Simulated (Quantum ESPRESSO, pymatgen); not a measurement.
# Lattice constants of SnPt: measured and computed

SnPt (space group P6₃/mmc, No. 194); a = 4.108 Å and c = 5.450 Å, as measured (Journal of Alloys Compd. 215, 175 (1994)). The cell and the atoms were relaxed at zero pressure with three functionals in Quantum ESPRESSO.

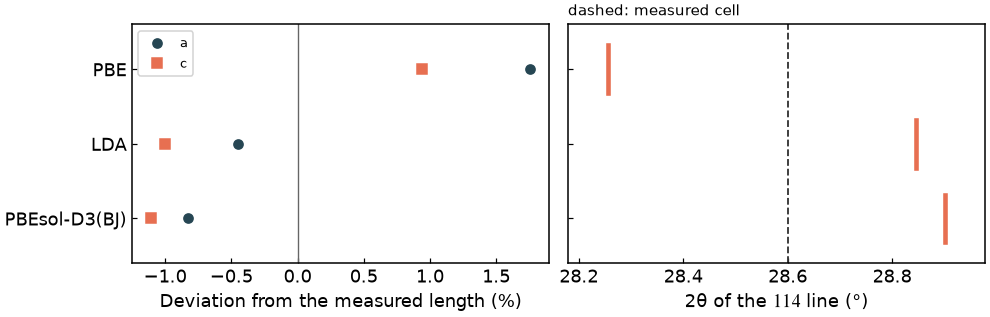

LDA comes closest to the measured volume (−1.9 %); PBEsol-D3(BJ) gives the smallest cell (−2.7 %) and PBE the largest (+4.5 %). In a powder pattern that matters: with Ag Kα radiation (0.5609 Å) the (114) line stands at 28.60° for the measured cell and between 28.26° and 28.90° for the computed ones. The computed cells leave out thermal expansion and zero-point motion, which usually make a real cell slightly larger; the temperature of the measurement isn't recorded.

```
   functional  a (Å)  c (Å)  volume (%)
     measured  4.108  5.450            
PBEsol-D3(BJ)  4.074  5.390        −2.7
          LDA  4.089  5.396        −1.9
          PBE  4.180  5.501        +4.5
```

Run times and hardware (SnPt), on shared hosts:

| program | run | level | atoms | k-mesh | cutoff | hardware | wall time |
| --- | --- | --- | --- | --- | --- | --- | --- |
| pymatgen | X-ray powder pattern | – | – | – | – | 4 threads of Arm Neoverse V1 | 2.7 s |
| Quantum ESPRESSO's pw.x | cell relaxation | PBE | 4 | 9×9×6 | 544.2 eV | 4 MPI ranks of Arm Neoverse V1 | 2 min |
| Quantum ESPRESSO's pw.x | cell relaxation | LDA | 4 | 9×9×6 | 544.2 eV | 4 MPI ranks of Arm Neoverse V1 | 98 s |
| Quantum ESPRESSO's pw.x | cell relaxation | PBEsol-D3(BJ) | 4 | 9×9×6 | 544.2 eV | 4 MPI ranks of Arm Neoverse V1 | 82 s |

[This study's Quantum ESPRESSO runs used version 7.5.]
